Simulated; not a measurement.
**Elastic-constant calculation of ThAs (part 1 of 2)**

The run: elastic-constant calculation of ThAs (Fm-3m, 2 atoms in the cell). Method and program: DFT, PBEsol, PAW with the program's default frozen-core files, scalar-relativistic; elastic constants from stresses of strained cells, no spin polarisation.

The structure derives from an entry of the Crystallography Open Database. It belongs to a series of runs on one base structure; here: PAW files in place of LAPW. Figures and captions count atoms from 1; the log counts them from 0 in places.

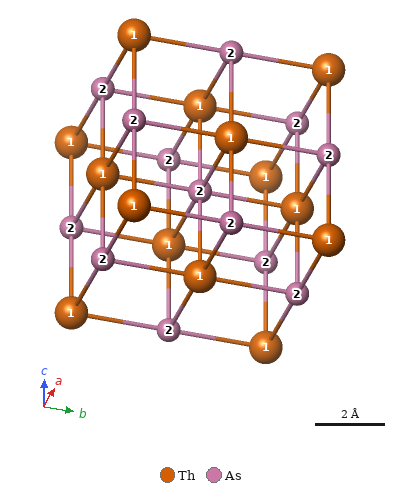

The input geometry (ball-and-stick view of the cell 4 times as large as that of the calculation, set on its symmetry axes, seen at an oblique angle; atoms are numbered from 1 in the order of the input). Near neighbours in the crystal (not all of them lie inside the picture): Th has 6 As at 2.99 Å; As has 6 Th at 2.99 Å.

## Summary

```json
{"quantity": "outcome", "value": "converged"}
{"quantity": "space group (tolerance 0.01 Å)", "value": "Fm-3m (225)"}
{"quantity": "electrons treated", "value": "27"}
{"quantity": "free energy", "value": "−17871.9436 eV"}
{"quantity": "Fermi energy", "value": "13.755 eV"}
{"quantity": "pressure", "value": "−1.39 GPa"}
{"quantity": "largest force (length of the vector)", "value": "under 0.001 eV/Å"}
{"quantity": "hardware", "value": "1 thread of Arm Neoverse V2, 24 GiB of memory available, shared host"}
{"quantity": "wall time", "value": "2.4 min"}
{"quantity": "peak memory", "value": "0.64 GiB"}
```

## Remarks

Spin–orbit coupling is left out, which matters for Th.

## Input
```yaml
crystal:
  lattice:
    - [0.0, 2.986, 2.986]
    - [2.986, 0.0, 2.986]
    - [2.986, 2.986, 0.0]
  atoms:
    - { symbol: Th, position: [0.0, 0.0, 0.0] }
    - { symbol: As, position: [0.5, 0.5, 0.5] }
kpoints:
  mp_grid: { grid: [14, 14, 14] }
scf:
  occupations: { method: fermi_dirac, width: 0.1 }
hamiltonian:
  xc: pbesol
  pseudopotentials: { kind: paw }
elastic:
  mode: relaxed_ion
  stencil: four_point
  amplitude: 0.005
```

Launched with:
```bash
dft run input.yaml --threads 1 --pin off --max-ram 2048MiB --backend cpu --events-out ev --progress --plain --runs-dir out
```

## Output
```
Engine: dft, aarch64-unknown-linux-gnu
Pseudopotentials: kind: paw
Pseudopotential: Th, paw, valence charge 12, recommended cutoff 420 eV (normal), Th.paw
Pseudopotential: As, paw, valence charge 15, recommended cutoff 420 eV (normal), As.paw
Functional definition: PBEsol
  exchange = pbesol_x
  correlation = pbesol_c
Crystal: 2 atoms, lattice volume = 53.248 Å³
Basis set: ecut = 420 eV, 1037 PW (Γ), exchange–correlation on 60×60×60 points (8 copies of the dense FFT grid, shifted against one another)
Bands: 18, of which v1, the nominal top of the filled ones, is band 14 counted from 1 (13 counted from 0)
Symmetry: 48 space group operations
Space group: Fm-3m (ITA 225), of the structure as read, at distance tolerance 3.8e-5 Å
k-points: 104 of 2744
Non-local potential: Th, projectors of the file, l = 0: 3, l = 1: 2, l = 2: 2, l = 3: 3
Non-local potential: As, projectors of the file, l = 0: 2, l = 1: 2, l = 2: 3, l = 3: 1
PAW form: soft (Blöchl's): semilocal exchange-correlation on the pseudo side does not see the compensation charge
PAW frozen core: Th, regenerated for the run's functional, and the local potential with it (the file was generated under x = pbe(κ = 0.804, μ = 0.2195149727645171), c = pbe(β = 0.06672455060314922))
PAW frozen core: As, regenerated for the run's functional, and the local potential with it (the file was generated under x = pbe(κ = 0.804, μ = 0.2195149727645171), c = pbe(β = 0.06672455060314922))
PAW one-centre angular grid: Th, 590 points (default); XC on 64 Gauss nodes
PAW one-centre angular grid: As, 590 points (default); XC on 64 Gauss nodes
Initial density: superposition of atomic densities (neutral atoms: chi_scale 0, normalization atom), corrected by the library's trained network
Initial wavefunctions: pseudopotential atomic-orbital guess
Functional: x = pbesol(κ = 0.804, μ = 0.12345679012345678), c = pbesol(β = 0.046)
SCF iter   1: F=—  HF=-17871.943886 eV  |F-HF|=—  |Δ(HF+E_count)|=         —  Δρ=1.72e-3  dr2=1.70e-3  ethr=1.77e-3  ⟨swp⟩=4.2  Hψ=7483  notcnv=0
preconditioner: auto → Kerker (q_TF=auto, 2.436 Å⁻¹)  [metal: Δε(μ)=0.009 eV  Ē_g=11.232 eV  σ=0.100 eV  W_gap=0.02  n_scr=14 (ndim 8)  ℏωp=19.7 eV  f_vac=0.000  D(μ)=1.30/eV (n_scr^D=8)]
SCF iter   2: F=—  HF=-17871.943544 eV  |F-HF|=—  |Δ(HF+E_count)|=   3.41e-4  Δρ=9.31e-4  dr2=3.53e-4  ethr=6.28e-6  ⟨swp⟩=2.1  Hψ=4145  notcnv=0
SCF iter   3: F=—  HF=-17871.943560 eV  |F-HF|=—  |Δ(HF+E_count)|=   1.59e-5  Δρ=3.16e-4  dr2=4.31e-5  ethr=1.31e-6  ⟨swp⟩=2.0  Hψ=2338  notcnv=0
SCF iter   4: F=—  HF=-17871.943561 eV  |F-HF|=—  |Δ(HF+E_count)|=   1.39e-6  Δρ=5.61e-5  dr2=2.38e-6  ethr=1.60e-7  ⟨swp⟩=3.0  Hψ=3276  notcnv=0
SCF iter   5: F=—  HF=-17871.943560 eV  |F-HF|=—  |Δ(HF+E_count)|=   1.41e-6  Δρ=2.15e-5  dr2=2.35e-7  ethr=8.80e-9  ⟨swp⟩=2.0  Hψ=3192  notcnv=0
SCF iter   6: F=—  HF=-17871.943560 eV  |F-HF|=—  |Δ(HF+E_count)|=   2.30e-7  Δρ=8.48e-6  dr2=3.99e-8  ethr=8.72e-10  ⟨swp⟩=2.0  Hψ=3194  notcnv=0
SCF iter   7: F=—  HF=-17871.943560 eV  |F-HF|=—  |Δ(HF+E_count)|=   5.87e-9  Δρ=1.83e-6  dr2=1.89e-9  ethr=1.48e-10  ⟨swp⟩=2.0  Hψ=2420  notcnv=0
SCF iter   8: F=—  HF=-17871.943560 eV  |F-HF|=—  |Δ(HF+E_count)|=  7.28e-11  Δρ=1.91e-7  dr2=2.77e-11  ethr=7.01e-12  ⟨swp⟩=2.4  Hψ=3153  notcnv=0
SCF iter   9: F=—  HF=-17871.943560 eV  |F-HF|=—  |Δ(HF+E_count)|=  3.64e-12  Δρ=4.17e-8  dr2=4.65e-13  ethr=1.03e-13 (applied; sched 1.00e-12)  ⟨swp⟩=2.1  Hψ=3221  notcnv=0
SCF iter  10: F=-17871.943560 eV  HF=-17871.943560 eV  |F-HF|=7.28e-12  |Δ(HF+E_count)|=  3.64e-12  Δρ=6.30e-9  dr2=1.41e-14  ethr=1.00e-12  ⟨swp⟩=4.3  Hψ=6654  notcnv=0
SCF 1 converged in 10 iterations: F = -17871.943560 eV  dr2 = 1.41e-14
  greatest PAW one-centre occupation: 0.999 electrons in one spin orbital (limit 2), on the As atom at site 1 (counted from 0), in its partial waves of l = 2
Crystal: 2 atoms, lattice volume = 52.715 Å³
Basis set: ecut = 420 eV, 1005 PW (Γ), exchange–correlation on 60×60×60 points (8 copies of the dense FFT grid, shifted against one another)
Symmetry: 16 space group operations
k-points: 244 of 2744
Initial density: handed on by an earlier stage of this run
Initial wavefunctions: those handed on with the density
iter 1 solved again at ethr=4.38e-6 eV; its pass at ethr=3.10e-3 eV (dr2=1.18e-3 eV) is discarded
SCF iter   1: F=—  HF=-17871.944275 eV  |F-HF|=—  |Δ(HF+E_count)|=         —  Δρ=1.19e-3  dr2=1.23e-3  ethr=4.38e-6  ⟨swp⟩=1.3  Hψ=29948  notcnv=0
preconditioner: auto → Kerker (q_TF=auto, 2.440 Å⁻¹)  [metal: Δε(μ)=0.014 eV  Ē_g=11.271 eV  σ=0.100 eV  W_gap=0.04  n_scr=14 (ndim 8)  ℏωp=19.8 eV  f_vac=0.000  D(μ)=1.28/eV (n_scr^D=8)]
SCF iter   2: F=—  HF=-17871.943977 eV  |F-HF|=—  |Δ(HF+E_count)|=   2.98e-4  Δρ=7.61e-4  dr2=5.10e-4  ethr=4.38e-6  ⟨swp⟩=1.0  Hψ=4392  notcnv=0
SCF iter   3: F=—  HF=-17871.943779 eV  |F-HF|=—  |Δ(HF+E_count)|=   1.99e-4  Δρ=9.73e-5  dr2=3.94e-6  ethr=1.89e-6  ⟨swp⟩=2.0  Hψ=5505  notcnv=0
SCF iter   4: F=—  HF=-17871.943779 eV  |F-HF|=—  |Δ(HF+E_count)|=   3.10e-7  Δρ=3.27e-5  dr2=7.33e-7  ethr=1.46e-8  ⟨swp⟩=2.0  Hψ=7362  notcnv=0
SCF iter   5: F=—  HF=-17871.943778 eV  |F-HF|=—  |Δ(HF+E_count)|=   9.67e-7  Δρ=1.48e-5  dr2=1.21e-7  ethr=2.72e-9  ⟨swp⟩=2.0  Hψ=7440  notcnv=0
SCF iter   6: F=—  HF=-17871.943778 eV  |F-HF|=—  |Δ(HF+E_count)|=   4.49e-9  Δρ=3.23e-6  dr2=4.97e-9  ethr=4.49e-10  ⟨swp⟩=2.5  Hψ=7685  notcnv=0
SCF iter   7: F=—  HF=-17871.943778 eV  |F-HF|=—  |Δ(HF+E_count)|=  6.15e-10  Δρ=7.11e-7  dr2=2.13e-10  ethr=1.84e-11  ⟨swp⟩=2.1  Hψ=7484  notcnv=0
SCF iter   8: F=—  HF=-17871.943778 eV  |F-HF|=—  |Δ(HF+E_count)|=  2.55e-11  Δρ=1.06e-7  dr2=5.40e-12  ethr=7.88e-13 (applied; sched 1.00e-12)  ⟨swp⟩=2.0  Hψ=7756  notcnv=0
SCF iter   9: F=—  HF=-17871.943778 eV  |F-HF|=—  |Δ(HF+E_count)|=  1.09e-11  Δρ=2.10e-8  dr2=2.84e-13  ethr=2.00e-14 (applied; sched 1.00e-12)  ⟨swp⟩=2.0  Hψ=7606  notcnv=0
SCF iter  10: F=-17871.943778 eV  HF=-17871.943778 eV  |F-HF|=0.00e0  |Δ(HF+E_count)|=  7.28e-12  Δρ=5.40e-9  dr2=1.83e-14  ethr=1.00e-12  ⟨swp⟩=4.0  Hψ=15422  notcnv=0
SCF 2 converged in 10 iterations: F = -17871.943778 eV  dr2 = 1.83e-14
Crystal: 2 atoms, lattice volume = 53.780 Å³
Basis set: ecut = 420 eV, 1055 PW (Γ), exchange–correlation on 60×60×60 points (8 copies of the dense FFT grid, shifted against one another)
iter 1 solved again at ethr=4.84e-9 eV; its pass at ethr=3.10e-3 eV (dr2=1.31e-6 eV) is discarded
SCF iter   1: F=—  HF=-17871.934868 eV  |F-HF|=—  |Δ(HF+E_count)|=         —  Δρ=4.81e-5  dr2=1.36e-6  ethr=4.84e-9  ⟨swp⟩=2.1  Hψ=28770  notcnv=0
preconditioner: auto → Kerker (q_TF=auto, 2.432 Å⁻¹)  [metal: Δε(μ)=0.009 eV  Ē_g=11.229 eV  σ=0.100 eV  W_gap=0.02  n_scr=14 (ndim 8)  ℏωp=19.6 eV  f_vac=0.000  D(μ)=1.31/eV (n_scr^D=10)]
SCF iter   2: F=—  HF=-17871.934868 eV  |F-HF|=—  |Δ(HF+E_count)|=   1.01e-7  Δρ=2.99e-5  dr2=5.49e-7  ethr=4.84e-9  ⟨swp⟩=1.0  Hψ=4400  notcnv=0
SCF iter   3: F=—  HF=-17871.934868 eV  |F-HF|=—  |Δ(HF+E_count)|=   1.66e-7  Δρ=4.58e-6  dr2=1.58e-8  ethr=2.03e-9  ⟨swp⟩=2.0  Hψ=5665  notcnv=0
SCF iter   4: F=—  HF=-17871.934868 eV  |F-HF|=—  |Δ(HF+E_count)|=   1.17e-8  Δρ=2.19e-6  dr2=2.64e-9  ethr=5.87e-11  ⟨swp⟩=2.0  Hψ=7403  notcnv=0
SCF iter   5: F=—  HF=-17871.934868 eV  |F-HF|=—  |Δ(HF+E_count)|=  5.38e-10  Δρ=8.38e-7  dr2=3.43e-10  ethr=9.76e-12  ⟨swp⟩=2.0  Hψ=7007  notcnv=0
SCF iter   6: F=—  HF=-17871.934868 eV  |F-HF|=—  |Δ(HF+E_count)|=  7.28e-12  Δρ=1.55e-7  dr2=1.74e-11  ethr=1.27e-12  ⟨swp⟩=1.7  Hψ=6192  notcnv=0
SCF iter   7: F=—  HF=-17871.934868 eV  |F-HF|=—  |Δ(HF+E_count)|=  7.28e-12  Δρ=3.11e-8  dr2=4.75e-13  ethr=6.44e-14 (applied; sched 1.00e-12)  ⟨swp⟩=2.6  Hψ=7641  notcnv=0
SCF iter   8: F=-17871.934868 eV  HF=-17871.934868 eV  |F-HF|=1.09e-11  |Δ(HF+E_count)|=    0.00e0  Δρ=5.55e-9  dr2=1.41e-14  ethr=1.00e-12  ⟨swp⟩=4.1  Hψ=15464  notcnv=0
SCF 3 converged in 8 iterations: F = -17871.934868 eV  dr2 = 1.41e-14
Crystal: 2 atoms, lattice volume = 53.514 Å³
Basis set: ecut = 420 eV, 1047 PW (Γ), exchange–correlation on 60×60×60 points (8 copies of the dense FFT grid, shifted against one another)
SCF iter   1: F=—  HF=-17871.940207 eV  |F-HF|=—  |Δ(HF+E_count)|=         —  Δρ=1.45e-6  dr2=4.71e-11  ethr=1.00e-12  ⟨swp⟩=12.6  Hψ=40941  notcnv=0
preconditioner: auto → Kerker (q_TF=auto, 2.434 Å⁻¹)  [metal: Δε(μ)=0.006 eV  Ē_g=11.236 eV  σ=0.100 eV  W_gap=0.02  n_scr=14 (ndim 8)  ℏωp=19.7 eV  f_vac=0.000  D(μ)=1.30/eV (n_scr^D=10)]
SCF iter   2: F=—  HF=-17871.940207 eV  |F-HF|=—  |Δ(HF+E_count)|=  6.04e-10  Δρ=7.38e-7  dr2=1.31e-11  ethr=1.74e-13 (applied; sched 1.00e-12)  ⟨swp⟩=1.1  Hψ=6456  notcnv=0
SCF iter   3: F=—  HF=-17871.940207 eV  |F-HF|=—  |Δ(HF+E_count)|=  2.04e-10  Δρ=2.89e-8  dr2=3.73e-13  ethr=4.87e-14 (applied; sched 1.00e-12)  ⟨swp⟩=2.9  Hψ=7814  notcnv=0
SCF iter   4: F=-17871.940207 eV  HF=-17871.940207 eV  |F-HF|=0.00e0  |Δ(HF+E_count)|=  3.64e-12  Δρ=1.42e-8  dr2=9.37e-14  ethr=1.00e-12  ⟨swp⟩=4.3  Hψ=15183  notcnv=0
SCF 4 converged in 4 iterations: F = -17871.940207 eV  dr2 = 9.37e-14
Crystal: 2 atoms, lattice volume = 52.981 Å³
Basis set: ecut = 420 eV, 1029 PW (Γ), exchange–correlation on 60×60×60 points (8 copies of the dense FFT grid, shifted against one another)
SCF iter   1: F=—  HF=-17871.944797 eV  |F-HF|=—  |Δ(HF+E_count)|=         —  Δρ=2.66e-6  dr2=1.01e-10  ethr=1.00e-12  ⟨swp⟩=12.8  Hψ=41676  notcnv=0
preconditioner: auto → Kerker (q_TF=auto, 2.438 Å⁻¹)  [metal: Δε(μ)=0.003 eV  Ē_g=11.268 eV  σ=0.100 eV  W_gap=0.01  n_scr=14 (ndim 8)  ℏωp=19.8 eV  f_vac=0.000  D(μ)=1.29/eV (n_scr^D=8)]
SCF iter   2: F=—  HF=-17871.944797 eV  |F-HF|=—  |Δ(HF+E_count)|=   2.28e-9  Δρ=1.35e-6  dr2=2.71e-11  ethr=3.76e-13 (applied; sched 1.00e-12)  ⟨swp⟩=1.0  Hψ=6358  notcnv=0
SCF iter   3: F=—  HF=-17871.944797 eV  |F-HF|=—  |Δ(HF+E_count)|=  7.89e-10  Δρ=5.30e-8  dr2=5.27e-13  ethr=1.00e-13 (applied; sched 1.00e-12)  ⟨swp⟩=2.6  Hψ=7728  notcnv=0
SCF iter   4: F=—  HF=-17871.944797 eV  |F-HF|=—  |Δ(HF+E_count)|=  3.64e-12  Δρ=1.45e-8  dr2=1.08e-13  ethr=1.00e-12  ⟨swp⟩=4.7  Hψ=15620  notcnv=0
SCF iter   5: F=-17871.944797 eV  HF=-17871.944797 eV  |F-HF|=3.64e-12  |Δ(HF+E_count)|=  7.28e-12  Δρ=4.18e-9  dr2=8.35e-15  ethr=1.00e-12  ⟨swp⟩=4.0  Hψ=12798  notcnv=0
SCF 5 converged in 5 iterations: F = -17871.944797 eV  dr2 = 8.35e-15
Crystal: 2 atoms, lattice volume = 53.246 Å³
Symmetry: 8 space group operations
k-points: 428 of 2744
iter 1 solved again at ethr=1.80e-7 eV; its pass at ethr=3.10e-3 eV (dr2=4.86e-5 eV) is discarded
```
